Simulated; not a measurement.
# WC: single-point calculation

System: WC (P-6m2, 2 atoms in the cell).
Method: DFT PBE, spin-orbit coupling, plane waves, PAW.

The structure derives from an entry of the Crystallography Open Database. It belongs to a series of runs on one base structure; here: volume × 0.96, atoms carried along. Figures and captions count atoms from 1; the log counts them from 0 in places.

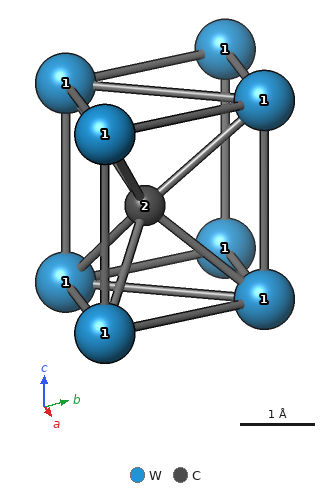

Figure 1. The structure as given in the input (ball-and-stick view of the cell of the calculation, seen slightly off an axis; atoms are numbered from 1 in the order of the input). Near neighbours in the crystal (not all of them lie inside the picture): W has 6 C at 2.16 Å and 8 W at 2.79 to 2.86 Å; C has 6 W at 2.16 Å.

## Results in brief

| quantity | value |
| --- | --- |
| outcome | converged |
| space group (tolerance 0.01 Å) | P-6m2 (187) |
| electrons treated | 18 |
| free energy | −10660.5793 eV |
| Fermi energy | 21.823 eV |
| gap on the k-point mesh | none (metallic) |
| net moment of the cell | 0.00 μB |
| integrated absolute moment | 0.00 μB |
| pressure | 26.82 GPa |
| largest force (length of the vector) | under 0.001 eV/Å |
| hardware | 4 threads of AMD EPYC (Zen 3), 32 GiB of memory available, shared host |
| wall time | 23 s (CPU time 88 s) |
| peak memory | 0.55 GiB |

## Remarks

The cell is under a pressure of 27 GPa at this level, so it is not at its equilibrium volume.

## The input
```yaml
crystal:
  lattice:
    - [2.8613003356, 0.0, 0.0]
    - [-1.4306501678, 2.4779587785, 0.0]
    - [0.0, 0.0, 2.7907652617]
  atoms:
    - { symbol: W, position: [0.0, 0.0, 0.0] }
    - { symbol: C, position: [0.6666666667, 0.3333333333, 0.5] }
basis:
  ecutwfc: 420
  ecutrho_ratio: 4
kpoints:
  mp_grid: { grid: [8, 8, 6] }
hamiltonian:
  xc: pbe
scf:
  occupations: { method: gaussian, width: 0.05 }
output:
  forces: true
  stress: true
  eigenvalues: true
  populations: true
  topological_invariants: true
magnetization:
  noncollinear: true
  spin_orbit: true
```

Launched with:
```bash
dft run input.yaml --threads 4 --pin off --max-ram 9216MiB --backend cpu --events-out ev --progress --plain --runs-dir out
```

## What the program printed
```
band count auto-derived: 28 (N_el = 18.0; filled up to band 18; 26 without output.topological_invariants, output.pair_interaction, output.eigenstates.de_dk, output.active_space.bands or, under a hybrid functional, output.transmission)
Engine: dft, x86_64-unknown-linux-gnu
Pseudopotentials: kind: paw_fr
Pseudopotential: W, paw_fr, valence charge 14, recommended cutoff 420 eV (normal), W.paw#standard-fr
Pseudopotential: C, paw_fr, valence charge 4, recommended cutoff 420 eV (normal), C.paw#standard-fr
Functional definition: PBE
  parameter kappa = 0.804
  parameter beta = 0.06672455060314922
  exchange = pbe_x(kappa = kappa, mu = beta*pi^2/3)
  correlation = pbe_c(beta = beta)
non-collinear run that drives no moment, with spin-orbit: no starting moment large enough to seed its density (crystal.atoms[].spin), no starting occupations that ask for one, no magnetisation constraint and no magnetic field, so the semilocal B_xc is pinned to zero
Crystal: 2 atoms, lattice volume = 19.787 Å³
Basis set: ecut = 420 eV, 405 PW (Γ), exchange–correlation on 40×40×40 points (8 copies of the dense FFT grid, shifted against one another)
Bands: 28, of which v1, the nominal top of the filled ones, is band 18 counted from 1 (17 counted from 0)
Symmetry: 12 space group operations + 12 with time reversal
Magnetic group: BNS 187.210 (UNI 1440), of the structure as read, at distance tolerance 2.7e-5 Å
k-points: 40 of 384 (time reversal used)
Projection manifold: j_resolved (fully-relativistic pseudo-atomic orbitals)
Non-local potential: W, projectors of the file, l = 0: 3, l = 1: 4, l = 2: 4, l = 3: 2
Non-local potential: C, projectors of the file, l = 0: 2, l = 1: 4, l = 2: 2
PAW form: soft (Blöchl's): semilocal exchange-correlation on the pseudo side does not see the compensation charge
PAW one-centre angular grid: W, 590 points (default); XC on 64 Gauss nodes
PAW one-centre angular grid: C, 110 points (default); XC on 64 Gauss nodes
Initial density: superposition of atomic densities (chi_scale 0.1, normalization cell, long waves kept (reshape's long-wave potential 0.00 eV rms))
Initial wavefunctions: pseudopotential atomic-orbital guess
Functional: x = pbe(κ = 0.804, μ = 0.2195149727645171), c = pbe(β = 0.06672455060314922)
SCF iter   1: F=—  HF=-10661.855203 eV  |F-HF|=—  |Δ(HF+E_count)|=         —  Δρ=1.43e-1  dr2=5.18e0  dr2_m=0.00e0 (ungated)  ethr=3.10e-3  |M|=0.00e0 ∫|m|=0.00e0 μB  |m|>n=0.0e0 m-floor=0.0e0 τ_xc=0.0e0  β_m=0.30  ⟨swp⟩=5.9  Hψ=5627  notcnv=0  defer=16
preconditioner: auto → none  [insulator: Δε(μ)=0.113 eV  Ē_g=12.430 eV  σ=0.050 eV  W_gap=0.89  n_scr=8 (ndim 8)  ℏωp=26.4 eV  f_vac=0.000  D(μ)=0.12/eV (n_scr^D=0)  ε∞_Penn≈5.5]
SCF iter   2: F=—  HF=-10660.555042 eV  |F-HF|=—  |Δ(HF+E_count)|=    1.30e0  Δρ=3.25e-2  dr2=8.23e-2  dr2_m=0.00e0 (ungated)  ethr=3.10e-3  |M|=0.00e0 ∫|m|=0.00e0 μB  |m|>n=0.0e0 m-floor=0.0e0 τ_xc=0.0e0  β_m=0.30  ⟨swp⟩=3.0  Hψ=2334  notcnv=0  defer=104
SCF iter   3: F=—  HF=-10660.566361 eV  |F-HF|=—  |Δ(HF+E_count)|=   1.13e-2  Δρ=2.24e-2  dr2=3.79e-2  dr2_m=0.00e0 (ungated)  ethr=4.57e-4  |M|=0.00e0 ∫|m|=0.00e0 μB  |m|>n=0.0e0 m-floor=0.0e0 τ_xc=0.0e0  β_m=0.63  ⟨swp⟩=1.6  Hψ=1421  notcnv=0  defer=104
SCF iter   4: F=—  HF=-10660.579294 eV  |F-HF|=—  |Δ(HF+E_count)|=   1.29e-2  Δρ=9.57e-4  dr2=1.10e-4  dr2_m=0.00e0 (ungated)  ethr=2.11e-4  |M|=0.00e0 ∫|m|=0.00e0 μB  |m|>n=0.0e0 m-floor=0.0e0 τ_xc=0.0e0  β_m=0.65  ⟨swp⟩=2.5  Hψ=1477  notcnv=0  defer=104
SCF iter   5: F=—  HF=-10660.579332 eV  |F-HF|=—  |Δ(HF+E_count)|=   3.75e-5  Δρ=3.07e-4  dr2=5.34e-6  dr2_m=0.00e0 (ungated)  ethr=6.11e-7  |M|=0.00e0 ∫|m|=0.00e0 μB  |m|>n=0.0e0 m-floor=0.0e0 τ_xc=0.0e0  β_m=0.70  ⟨swp⟩=2.4  Hψ=1642  notcnv=0  defer=104
SCF iter   6: F=—  HF=-10660.579334 eV  |F-HF|=—  |Δ(HF+E_count)|=   2.02e-6  Δρ=6.02e-5  dr2=1.71e-7  dr2_m=0.00e0 (ungated)  ethr=2.97e-8  |M|=0.00e0 ∫|m|=0.00e0 μB  |m|>n=0.0e0 m-floor=0.0e0 τ_xc=0.0e0  β_m=0.75  ⟨swp⟩=2.4  Hψ=1443  notcnv=0  defer=104
SCF iter   7: F=-10660.579334 eV  HF=-10660.579334 eV  |F-HF|=2.55e-11  |Δ(HF+E_count)|=   1.11e-7  Δρ=5.33e-6  dr2=2.33e-9  dr2_m=0.00e0 (ungated)  ethr=5.56e-10  |M|=0.00e0 ∫|m|=0.00e0 μB  |m|>n=0.0e0 m-floor=0.0e0 τ_xc=0.0e0  ⟨swp⟩=10.5  Hψ=4688  notcnv=0
Converged-ψ floor refinement (derivative, response, wavefunction or occupation consumer): ⟨swp⟩=4.4  Hψ=8063  notcnv=0
SCF 1 converged in 7 iterations: F = -10660.579334 eV  dr2 = 2.33e-9
  greatest PAW one-centre occupation: 1.000 electrons in one spin orbital (limit 2), on the W atom at site 0 (counted from 0), in its partial waves of l = 0
```

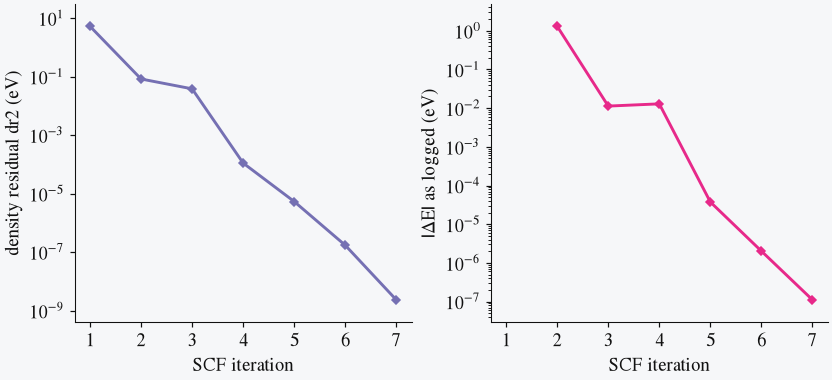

Figure 2. Convergence of the self-consistent field: density residual dr2 and size of the energy change against the SCF iteration. The residual falls at every step.

```
NSCF: frozen V_eff on 60 k-points
SCF converged after 7 iterations
Magnetization: |M| = 0.0000 μB,  M = (+0.0000, +0.0000, +0.0000) μB
Absolute magnetization: 0.0000 μB (∫|m|)
  site 0: m = (+0.0000, +0.0000, +0.0000) μB, |m| = 0.0000 μB  (R = 0.89 Å)
  site 1: m = (+0.0000, +0.0000, +0.0000) μB, |m| = 0.0000 μB  (R = 0.89 Å)
Free energy (F): -10660.579334 eV
Harris-Foulkes:  -10660.579334 eV  (|F-HF|=2.55e-11)
Internal energy: -10660.578728 eV  (E = F + TS)
E sigma→0 (E₀):  -10660.579031 eV
Entropy (-TS):   -0.000606 eV (-0.303 meV/atom)
Fermi energy:    21.823304 eV
--- Per-component energies (eV) ---
  E_band       = -41.892121
  E_kinetic    = 546.633413
  E_local      = -629.454809  (includes V_loc(G=0)·N_el)
  E_nonlocal   = 20.934068
  E_hartree    = 226.216320
  E_xc         = -317.777844
  E_vxc        = -302.338230  (∫ρ·V_xc dr)
  E_paw        = -8682.137968  (= ΣΔE_a)
  E_vpaw       = -130.098869  (= ΣTr[D̂ρ^β])
  E_aug_tail   = -0.000070  (compensation charges beyond the density's cutoff)
  E_ewald      = -1824.991840
  E_smearing   = -0.000606  (= −TS)
  E_closure    = -0.000000  (closes the sum)
  Σ components = -10660.579334   (vs F -10660.579334, Δ=0.00e0)
--- Forces (eV/Å), atoms counted from 1 ---
  atom   1  W      0.00000000     0.00000000     0.00000000
  atom   2  C      0.00000000     0.00000000     0.00000000
  max |Σ_I F_I| component: 5.46e-16 eV/Å
--- Stress (GPa, compression-positive) ---
       26.232804       0.000000      -0.000000
        0.000000      26.232804      -0.000000
       -0.000000      -0.000000      27.988654
  P = ⅓ Tr σ = 26.8181 GPa (268.181 kbar)
--- Band table (eV; the first three rows and the last of 40) ---
  k-point 0: bands = ["-51.9290", "-51.9290", "-23.1528", "-23.1528", "-13.3102", "-13.3102", "-13.1977", "-13.1977", "6.9297", "6.9297", "17.1487", "17.1487", "18.0446", "18.0446", "18.3482", "18.3482", "21.8078", "21.8078", "25.0341", "25.0341", "25.4327", "25.4327", "27.5856", "27.5856", "27.7056", "27.7056", "28.4335", "28.4335"]
  k-point 1: bands = ["-51.9161", "-51.9161", "-23.1909", "-23.1909", "-13.4959", "-13.4959", "-13.1723", "-13.1723", "7.6352", "7.6352", "16.7259", "16.7259", "18.3021", "18.4273", "18.6519", "18.6519", "21.9490", "21.9490", "23.3198", "23.4190", "23.4190", "23.8096", "28.0347", "28.3189", "28.3189", "28.5253", "28.8927", "28.8927"]
  k-point 2: bands = ["-51.8901", "-51.8901", "-23.2698", "-23.2698", "-13.8394", "-13.8394", "-13.1211", "-13.1211", "9.4318", "9.4318", "14.7982", "14.7982", "18.9970", "19.2874", "19.2874", "19.3067", "21.2868", "21.7155", "21.7155", "21.8591", "23.9412", "23.9412", "27.1677", "27.2901", "27.2901", "27.5003", "30.1114", "30.1114"]
  k-point 39: bands = ["-51.7973", "-51.7973", "-23.5113", "-23.4932", "-14.0999", "-14.0867", "-13.8618", "-13.7942", "10.3961", "10.4393", "14.3117", "14.3996", "15.7276", "16.1909", "19.7553", "19.9840", "21.0582", "21.2325", "26.5791", "26.6388", "28.5622", "28.7965", "28.9725", "29.5476", "31.6185", "31.7435", "32.2945", "32.5685"]
--- Löwdin populations: 2 sites ---
  site symbol       q [e]
     0      W     13.2021
     1      C      4.7148
  spilling = 0.004614 (of n_electrons = 18.000000)
--- Topological invariants of the lowest 18 bands, as many as the electrons (of this functional, at the state reached) ---
  no Z2 indices: the filled and the empty bands touch
  bands 18 and 19 are not found separated in these cells of the mesh, within one of each symmetry-equivalent set of those that the search began with, neighbours on one line: 6
    smallest gap kept 0 eV, known to 2.2e-4 eV, at k = (0.0000, 1.0000, 0.3333) in reciprocal vectors, cells: 4
    smallest gap kept 9.12e-4 eV, known to 1.8e-3 eV, at k = (0.2773, 0.3984, 0.0000) in reciprocal vectors, cells: 2
  smallest direct gap kept (no minimum is searched for): 0 eV, known to 2.2e-4 eV, at k = (0.0000, 0.0000, 0.3333) in reciprocal vectors
  plane       ν
  k1 = 0      –   in a cell that reaches it, or an image of one, bands 18 and 19 touch: smallest gap kept 0 eV, known to 2.2e-4 eV, at k = (0.0000, 0.0000, 0.3333) in reciprocal vectors
  k1 = 1/2    0
  k2 = 0      –   in a cell that reaches it, or an image of one, bands 18 and 19 touch: smallest gap kept 0 eV, known to 2.2e-4 eV, at k = (0.0000, 0.0000, 0.3333) in reciprocal vectors
  k2 = 1/2    0
  k3 = 0      –   in a cell that reaches it, or an image of one, bands 18 and 19 are not found separated: smallest gap kept 9.12e-4 eV, known to 1.8e-3 eV, at k = (0.2773, 0.3984, 0.0000) in reciprocal vectors
  k3 = 1/2    1
```

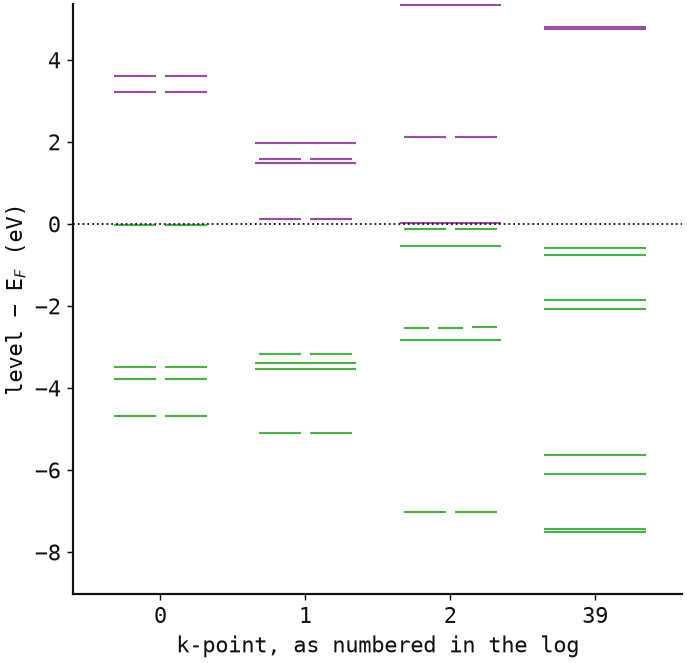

Figure 3. Kohn–Sham levels near the Fermi level (dotted) at the few k-points that the log prints; levels within 0.02 eV of each other stand side by side. The system is metallic on the full mesh.
